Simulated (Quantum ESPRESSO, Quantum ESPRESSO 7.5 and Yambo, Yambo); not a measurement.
## A GW chain in Yambo: AgBr (Fm-3m)

Aim: the G0W0 gap of AgBr (Fm-3m) on PBE with spin-orbit coupling, step by step.

Method: PBE and many-body steps on it, plane waves, in Quantum ESPRESSO 7.5 and Yambo 5.3.0.

The database entry behind the starting cell differs from later determinations by our own check (about 0.6 % short of the room-temperature cell), so it need not match the best structure at ambient conditions.

## (1) Set-up

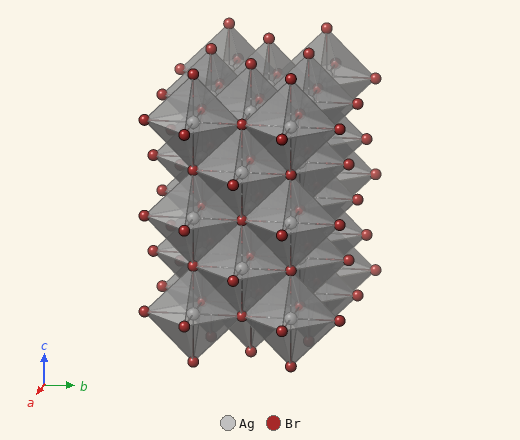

The cell as given, slightly off an axis (silver light grey, bromine red). 2×1×2 cells are drawn. This picture shows the conventional cell, with its axes. Some periodic images of atoms are drawn too.

The cell and positions come from the Crystallography Open Database and are kept as given unless a step says otherwise.

## (2) Ground state

This step: Quantum ESPRESSO 7.5; DFT, PBE with spin-orbit coupling, plane waves, norm-conserving pseudopotentials.

The ground-state density comes first.

The input, pw.in:

```
&control
  calculation = 'scf'
  prefix = 'x'
  outdir = 'o'
  pseudo_dir = 'pseudo'
/
&system
  ibrav = 0
  nat = 2
  ntyp = 2
  ecutwfc = 76.0
  nbnd = 46
  force_symmorphic = .true.
  noncolin = .true.
  lspinorb = .true.
/
&electrons
  conv_thr = 1e-10
  electron_maxstep = 80
  mixing_beta = 0.5
/
ATOMIC_SPECIES
  Ag 107.87 Ag.upf
  Br 79.904 Br.upf
CELL_PARAMETERS angstrom
  -0.0000000000 2.8701500000 2.8701500000
  2.8701500000 0.0000000000 2.8701500000
  2.8701500000 2.8701500000 0.0000000000
ATOMIC_POSITIONS crystal
  Ag 0.0000000000 0.0000000000 0.0000000000
  Br 0.5000000000 0.5000000000 0.5000000000
K_POINTS automatic
  6 6 6 0 0 0
```

Run with:

```bash
$ OMP_NUM_THREADS=1 mpirun -n 4 pw.x -nk 4 -in pw.in > pw.out
```

Output:

```text
Program PWSCF v.7.5 starts

     This program is part of the open-source Quantum ESPRESSO suite
     for quantum simulation of materials; please cite
         "P. Giannozzi et al., J. Phys.:Condens. Matter 21 395502 (2009);
         "P. Giannozzi et al., J. Phys.:Condens. Matter 29 465901 (2017);
         "P. Giannozzi et al., J. Chem. Phys. 152 154105 (2020);
     in publications or presentations arising from this work. More details at
     Message from routine setup:
     using ibrav=0 with symmetry is DISCOURAGED, use correct ibrav instead

     G-vector sticks info

     bravais-lattice index     =            0
     lattice parameter (alat)  =       7.6704  a.u.
     unit-cell volume          =     319.1100 (a.u.)^3
     number of atoms/cell      =            2
     number of atomic types    =            2
     number of electrons       =        36.00
     number of Kohn-Sham states=           46
     kinetic-energy cutoff     =      76.0000  Ry
     charge density cutoff     =     304.0000  Ry
     scf convergence threshold =      1.0E-10
     mixing beta               =       0.5000
     number of iterations used =            8  plain     mixing
     Exchange-correlation= PBE
                           (   1   4   3   4   0   0   0)
     Non magnetic calculation with spin-orbit

     celldm(1)=   7.670408  celldm(2)=   0.000000  celldm(3)=   0.000000
     celldm(4)=   0.000000  celldm(5)=   0.000000  celldm(6)=   0.000000

     crystal axes: (cart. coord. in units of alat)
               a(1) = (  -0.000000   0.707107   0.707107 )
               a(2) = (   0.707107   0.000000   0.707107 )
               a(3) = (   0.707107   0.707107   0.000000 )

     reciprocal axes: (cart. coord. in units 2 pi/alat)
               b(1) = ( -0.707107  0.707107  0.707107 )
               b(2) = (  0.707107 -0.707107  0.707107 )
               b(3) = (  0.707107  0.707107 -0.707107 )
     Pseudo is Norm-conserving + core correction, Zval = 19.0
     Generated using ONCVPSP code by D. R. Hamann
     Using radial grid of 1538 points, 10 beta functions with:
     Pseudo is Norm-conserving + core correction, Zval = 17.0
     Generated using ONCVPSP code by D. R. Hamann
     Using radial grid of 1110 points, 10 beta functions with:
     Ag               19.00   107.87000     Ag( 1.00)
     Br               17.00    79.90400     Br( 1.00)

     48 Sym. Ops., with inversion, found

   Cartesian axes

     site n.     atom                  positions (alat units)
         1        Ag     tau(   1) = (   0.0000000   0.0000000   0.0000000  )
         2        Br     tau(   2) = (   0.7071068   0.7071068   0.7071068  )

     number of k points=    16
                       cart. coord. in units 2pi/alat
        k(    1) = (   0.0000000   0.0000000   0.0000000), wk =   0.0046296
        k(    2) = (   0.1178511   0.1178511  -0.1178511), wk =   0.0370370
        k(    3) = (   0.2357023   0.2357023  -0.2357023), wk =   0.0370370
        k(    4) = (  -0.3535534  -0.3535534   0.3535534), wk =   0.0185185
        k(    5) = (   0.2357023   0.0000000  -0.0000000), wk =   0.0277778
        k(    6) = (   0.3535534   0.1178511  -0.1178511), wk =   0.1111111
        k(    7) = (  -0.2357023  -0.4714045   0.4714045), wk =   0.1111111
        k(    8) = (  -0.1178511  -0.3535534   0.3535534), wk =   0.1111111
        k(    9) = (   0.0000000  -0.2357023   0.2357023), wk =   0.0555556
        k(   10) = (   0.4714045   0.0000000  -0.0000000), wk =   0.0277778
     [... 4 further rows ...]
        k(   15) = (  -0.1178511  -0.3535534   0.5892557), wk =   0.1111111
        k(   16) = (  -0.7071068   0.2357023   0.0000000), wk =   0.0555556

     Dense  grid:    28571 G-vectors     FFT dimensions: (  45,  45,  45)

     Initial potential from superposition of free atoms

     starting charge      35.9995, renormalised to      36.0000
     Starting wfcs are   38 randomized atomic wfcs +    8 random wfcs

     per-process dynamical memory:    63.3 Mb

     Self-consistent Calculation

     iteration #  1     ecut=    76.00 Ry     beta= 0.50

     Threshold (ethr) on eigenvalues was too large:
     Diagonalizing with lowered threshold

     total energy              =    -580.74921985 Ry
     estimated scf accuracy    <       0.02609002 Ry

     iteration #  2     ecut=    76.00 Ry     beta= 0.50

     total energy              =    -580.75637903 Ry
     estimated scf accuracy    <       0.00492478 Ry

     iteration #  3     ecut=    76.00 Ry     beta= 0.50

     total energy              =    -580.75727041 Ry
     estimated scf accuracy    <       0.00029984 Ry

     iteration #  4     ecut=    76.00 Ry     beta= 0.50

     total energy              =    -580.75730215 Ry
     estimated scf accuracy    <       0.00002273 Ry

     iteration #  5     ecut=    76.00 Ry     beta= 0.50

     total energy              =    -580.75730463 Ry
     estimated scf accuracy    <       0.00000154 Ry

     iteration #  6     ecut=    76.00 Ry     beta= 0.50

     total energy              =    -580.75730482 Ry
     estimated scf accuracy    <       0.00000002 Ry

     iteration #  7     ecut=    76.00 Ry     beta= 0.50

     total energy              =    -580.75730483 Ry
     estimated scf accuracy    <          2.1E-09 Ry

     iteration #  8     ecut=    76.00 Ry     beta= 0.50

     total energy              =    -580.75730483 Ry
     estimated scf accuracy    <          3.4E-10 Ry

     iteration #  9     ecut=    76.00 Ry     beta= 0.50

     End of self-consistent calculation

          k = 0.0000 0.0000 0.0000 (  3527 PWs)   bands (ev):

   -80.3619 -80.3619 -51.5705 -51.5705 -51.5705 -51.5705 -50.4859 -50.4859
   -50.4859 -50.4859 -50.4856 -50.4856 -47.4158 -47.4158 -42.3339 -42.3339
   -42.3339 -42.3339  -5.3553  -5.3553   6.6066   6.6066   6.6066   6.6066
     7.1363   7.1363   7.1377   7.1377   7.1377   7.1377   7.4199   7.4199
     7.9719   7.9719   7.9719   7.9719  10.3980  10.3980  19.6238  19.6238
    19.6238  19.6238  19.7094  19.7094  20.9002  20.9003

          k = 0.1179 0.1179-0.1179 (  3593 PWs)   bands (ev):

   -80.3621 -80.3621 -51.5706 -51.5706 -51.5706 -51.5706 -50.4859 -50.4859
   -50.4859 -50.4859 -50.4856 -50.4856 -47.4160 -47.4160 -42.3343 -42.3343
   -42.3340 -42.3340  -5.2504  -5.2504   6.2190   6.2190   6.2528   6.2528
     6.2866   6.2866   7.0028   7.0028   7.0452   7.0452   7.4711   7.4711
     8.4238   8.4238   8.6085   8.6085  11.7123  11.7123  17.7613  17.7613
    18.7873  18.7873  18.9635  18.9635  20.6579  20.6591

          k = 0.2357 0.2357-0.2357 (  3561 PWs)   bands (ev):

   -80.3619 -80.3619 -51.5706 -51.5706 -51.5705 -51.5705 -50.4859 -50.4859
   -50.4859 -50.4859 -50.4856 -50.4856 -47.4162 -47.4162 -42.3350 -42.3350
   -42.3341 -42.3341  -5.0258  -5.0258   4.9615   4.9615   5.7180   5.7180
     5.7311   5.7311   7.0832   7.0832   7.1543   7.1543   7.5842   7.5842
     9.2910   9.2910   9.4423   9.4423  13.2218  13.2218  16.3711  16.3711
    17.0876  17.0876  17.2957  17.2957  21.0699  21.0699

          k =-0.3536-0.3536 0.3536 (  3582 PWs)   bands (ev):

     [... further k-points ...]

     highest occupied, lowest unoccupied level (ev):     9.8102   10.3980

!    total energy              =    -580.75730483 Ry
     estimated scf accuracy    <          9.7E-12 Ry

     The total energy is the sum of the following terms:
     one-electron contribution =    -313.83156486 Ry
     hartree contribution      =     163.59815475 Ry
     xc contribution           =     -90.89766099 Ry
     ewald contribution        =    -339.62623373 Ry

     convergence has been achieved in   9 iterations

     XML data file, charge density, pseudopotentials, collected wavefunctions

=------------------------------------------------------------------------------=
   JOB DONE.
=------------------------------------------------------------------------------=
```

The job ended after 28 s (4 MPI ranks of Arm Neoverse V1, shared host; peak memory 0.49 GiB; 1.9 min of CPU time).

Numbers from this step:

```yaml
total_energy: -7901.6057 eV
gap: 0.5878 eV
k_of_the_valence_top: 0, 0, -0.5
k_of_the_conduction_bottom: 0, 0, 0
least_direct_gap: 2.426 eV
```

The gap is indirect, with the least direct gap 1.84 eV higher.

## (3) Bands along the symmetry lines

Levels along a band path, at the cheap level, show where the edges lie and whether the meshes to come will hold them.

The input, pw.in:

```
&control
  calculation = 'bands'
  prefix = 'x'
  outdir = 'o'
  pseudo_dir = 'pseudo'
/
&system
  ibrav = 0
  nat = 2
  ntyp = 2
  ecutwfc = 76.0
  nbnd = 48
  force_symmorphic = .true.
  noncolin = .true.
  lspinorb = .true.
/
&electrons
  conv_thr = 1e-9
  electron_maxstep = 80
  diago_full_acc = .true.
  diago_thr_init = 5e-6
/
ATOMIC_SPECIES
  Ag 107.87 Ag.upf
  Br 79.904 Br.upf
CELL_PARAMETERS angstrom
  -0.0000000000 2.8701500000 2.8701500000
  2.8701500000 0.0000000000 2.8701500000
  2.8701500000 2.8701500000 0.0000000000
ATOMIC_POSITIONS crystal
  Ag 0.0000000000 0.0000000000 0.0000000000
  Br 0.5000000000 0.5000000000 0.5000000000
K_POINTS crystal
  50
  0.00000000 0.00000000 0.00000000 1
  0.06250000 0.00000000 0.06250000 1
  0.12500000 0.00000000 0.12500000 1
  0.18750000 0.00000000 0.18750000 1
  0.25000000 0.00000000 0.25000000 1
  0.31250000 0.00000000 0.31250000 1
  0.37500000 0.00000000 0.37500000 1
  0.43750000 0.00000000 0.43750000 1
  0.50000000 0.00000000 0.50000000 1
  0.51562500 0.03125000 0.51562500 1
  0.53125000 0.06250000 0.53125000 1
  0.54687500 0.09375000 0.54687500 1
  0.56250000 0.12500000 0.56250000 1
  0.57812500 0.15625000 0.57812500 1
  0.59375000 0.18750000 0.59375000 1
  0.60937500 0.21875000 0.60937500 1
  0.62500000 0.25000000 0.62500000 1
  0.37500000 0.37500000 0.75000000 1
  0.32812500 0.32812500 0.65625000 1
  0.28125000 0.28125000 0.56250000 1
  0.23437500 0.23437500 0.46875000 1
  0.18750000 0.18750000 0.37500000 1
  0.14062500 0.14062500 0.28125000 1
  0.09375000 0.09375000 0.18750000 1
  0.04687500 0.04687500 0.09375000 1
  0.00000000 0.00000000 0.00000000 1
  0.06250000 0.06250000 0.06250000 1
  0.12500000 0.12500000 0.12500000 1
  0.18750000 0.18750000 0.18750000 1
  0.25000000 0.25000000 0.25000000 1
  0.31250000 0.31250000 0.31250000 1
  0.37500000 0.37500000 0.37500000 1
  0.43750000 0.43750000 0.43750000 1
  0.50000000 0.50000000 0.50000000 1
  0.50000000 0.46875000 0.53125000 1
  0.50000000 0.43750000 0.56250000 1
  0.50000000 0.40625000 0.59375000 1
  0.50000000 0.37500000 0.62500000 1
  0.50000000 0.34375000 0.65625000 1
  0.50000000 0.31250000 0.68750000 1
  0.50000000 0.28125000 0.71875000 1
  0.50000000 0.25000000 0.75000000 1
  0.50000000 0.21875000 0.71875000 1
  0.50000000 0.18750000 0.68750000 1
  0.50000000 0.15625000 0.65625000 1
  0.50000000 0.12500000 0.62500000 1
  0.50000000 0.09375000 0.59375000 1
  0.50000000 0.06250000 0.56250000 1
  0.50000000 0.03125000 0.53125000 1
  0.50000000 0.00000000 0.50000000 1
```

Output:

```text
[banner, memory and clock lines left out]
Program PWSCF v.7.5 starts

     Atomic positions and unit cell read from directory:
     o/x.save/

     Message from routine setup:
     using ibrav=0 with symmetry is DISCOURAGED, use correct ibrav instead

     G-vector sticks info

     bravais-lattice index     =            0
     lattice parameter (alat)  =       7.6704  a.u.
     unit-cell volume          =     319.1100 (a.u.)^3
     number of atoms/cell      =            2
     number of atomic types    =            2
     number of electrons       =        36.00
     number of Kohn-Sham states=           48
     kinetic-energy cutoff     =      76.0000  Ry
     charge density cutoff     =     304.0000  Ry
     Exchange-correlation= PBE
                           (   1   4   3   4   0   0   0)
     Non magnetic calculation with spin-orbit

     celldm(1)=   7.670408  celldm(2)=   0.000000  celldm(3)=   0.000000
     celldm(4)=   0.000000  celldm(5)=   0.000000  celldm(6)=   0.000000

     crystal axes: (cart. coord. in units of alat)
               a(1) = (  -0.000000   0.707107   0.707107 )
               a(2) = (   0.707107   0.000000   0.707107 )
               a(3) = (   0.707107   0.707107   0.000000 )

     reciprocal axes: (cart. coord. in units 2 pi/alat)
               b(1) = ( -0.707107  0.707107  0.707107 )
               b(2) = (  0.707107 -0.707107  0.707107 )
               b(3) = (  0.707107  0.707107 -0.707107 )
     Pseudo is Norm-conserving + core correction, Zval = 19.0
     Generated using ONCVPSP code by D. R. Hamann
     Using radial grid of 1538 points, 10 beta functions with:
     Pseudo is Norm-conserving + core correction, Zval = 17.0
     Generated using ONCVPSP code by D. R. Hamann
     Using radial grid of 1110 points, 10 beta functions with:
     Ag               19.00   107.87000     Ag( 1.00)
     Br               17.00    79.90400     Br( 1.00)

     48 Sym. Ops., with inversion, found

   Cartesian axes

     site n.     atom                  positions (alat units)
         1        Ag     tau(   1) = (   0.0000000   0.0000000   0.0000000  )
         2        Br     tau(   2) = (   0.7071068   0.7071068   0.7071068  )

     number of k points=    50
                       cart. coord. in units 2pi/alat
        k(    1) = (   0.0000000   0.0000000   0.0000000), wk =   0.0200000
        k(    2) = (   0.0000000   0.0883883   0.0000000), wk =   0.0200000
        k(    3) = (   0.0000000   0.1767767   0.0000000), wk =   0.0200000
[...]
[... 38 further rows ...]
        k(   49) = (   0.0441942   0.7071068   0.0000000), wk =   0.0200000
        k(   50) = (   0.0000000   0.7071068   0.0000000), wk =   0.0200000

     Dense  grid:    28571 G-vectors     FFT dimensions: (  45,  45,  45)

     The potential is recalculated from file :
     o/x.save/charge-density

     Starting wfcs are   38 randomized atomic wfcs +   10 random wfcs

     Band Structure Calculation

     End of band structure calculation

          k = 0.0000 0.0000 0.0000 (  3527 PWs)   bands (ev):

   -80.3619 -80.3619 -51.5705 -51.5705 -51.5705 -51.5705 -50.4859 -50.4859
   -50.4859 -50.4859 -50.4856 -50.4856 -47.4159 -47.4159 -42.3339 -42.3339
   -42.3339 -42.3339  -5.3553  -5.3553   6.6066   6.6066   6.6066   6.6066
[...]
k = 0.0000 0.0884 0.0000 (  3587 PWs)   bands (ev):

[...]
k = 0.0000 0.1768 0.0000 (  3591 PWs)   bands (ev):

[...]
k =-0.0000 0.2652 0.0000 (  3583 PWs)   bands (ev):

[...]
k = 0.0000 0.4419-0.0000 (  3559 PWs)   bands (ev):

[...]
k =-0.0000 0.5303 0.0000 (  3547 PWs)   bands (ev):

[...]
k = 0.0000 0.6187-0.0000 (  3559 PWs)   bands (ev):

[...]
k = 0.4640 0.4640-0.0000 (  3578 PWs)   bands (ev):

[...]
k = 0.3315 0.3315-0.0000 (  3561 PWs)   bands (ev):

[...]
k = 0.3094 0.7071-0.0000 (  3576 PWs)   bands (ev):

[...]
k = 0.2210 0.7071-0.0000 (  3576 PWs)   bands (ev):

[...]
k = 0.1768 0.7071-0.0000 (  3560 PWs)   bands (ev):

[...]
k = 0.0442 0.7071 0.0000 (  3558 PWs)   bands (ev):

[...]
k = 0.0000 0.7071 0.0000 (  3572 PWs)   bands (ev):

[...]
7.5169   7.5169   7.6296   7.6296  11.3277  11.3277  16.7862  16.7862
    18.7895  18.7895  20.5504  20.5504  20.9906  20.9906  24.6646  24.6646

     XML data file, pseudopotentials, collected wavefunctions
```

Run time: 25 s. Hardware: 4 MPI ranks; peak memory 0.36 GiB; 1.7 min of CPU time.

This step gave:

```
gap                        : 0.5878 eV
k of the valence top       : 0.5, 0.5, 0.5
k of the conduction bottom : 0, 0, 0
least direct gap           : 2.426 eV
```

The gap is 0.588 eV, as in the run before at this level.

The electronic bands at the labelled points (eV, zero at the top of the highest filled band):

| point | band 33 | band 34 | band 35 | band 36 | band 37 | band 38 | band 39 | band 40 |
| --- | --- | --- | --- | --- | --- | --- | --- | --- |
| Γ | -1.84 | -1.84 | -1.84 | -1.84 | 0.59 | 0.59 | 9.81 | 9.81 |
| X | -2.29 | -2.29 | -2.18 | -2.18 | 1.52 | 1.52 | 6.98 | 6.98 |
| U | -2.01 | -2.01 | -1.27 | -1.27 | 2.88 | 2.88 | 6.74 | 6.74 |
| jump to K | -2.01 | -2.01 | -1.27 | -1.27 | 2.88 | 2.88 | 6.74 | 6.74 |
| Γ | -1.84 | -1.84 | -1.84 | -1.84 | 0.59 | 0.59 | 9.81 | 9.81 |
| L | -0.14 | -0.14 | 0.00 | 0.00 | 3.64 | 3.64 | 6.51 | 6.51 |
| W | -2.18 | -2.18 | -1.58 | -1.58 | 3.70 | 3.70 | 7.04 | 7.04 |
| X | -2.29 | -2.29 | -2.18 | -2.18 | 1.52 | 1.52 | 6.98 | 6.98 |

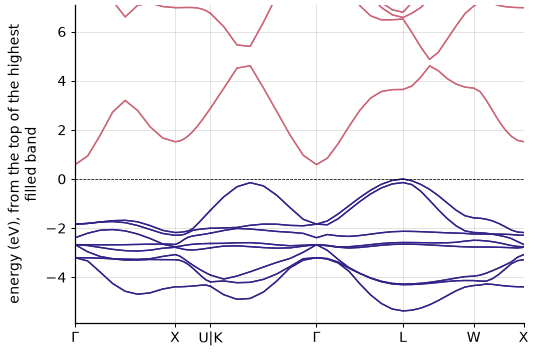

Electronic bands along the path; lines of filled and empty bands in two colours.

[end of part 1 of 3]

[Paths, hosts, dates, memory and timing lines, banners, echoed tables and standing remarks are left out of the program output.]

[Logs are printed without paths, hosts, clocks, repeated set-up lines and the standing remarks that a program may print on its own settings, such as how far it seeks lower states.]

[Runs of the session that timed out or met a known fault of the program may be left out.]

[Hosts, paths, dates, database ids (printed as entryN), source tags and the programs' standing remarks are cut or masked in the printed files.]
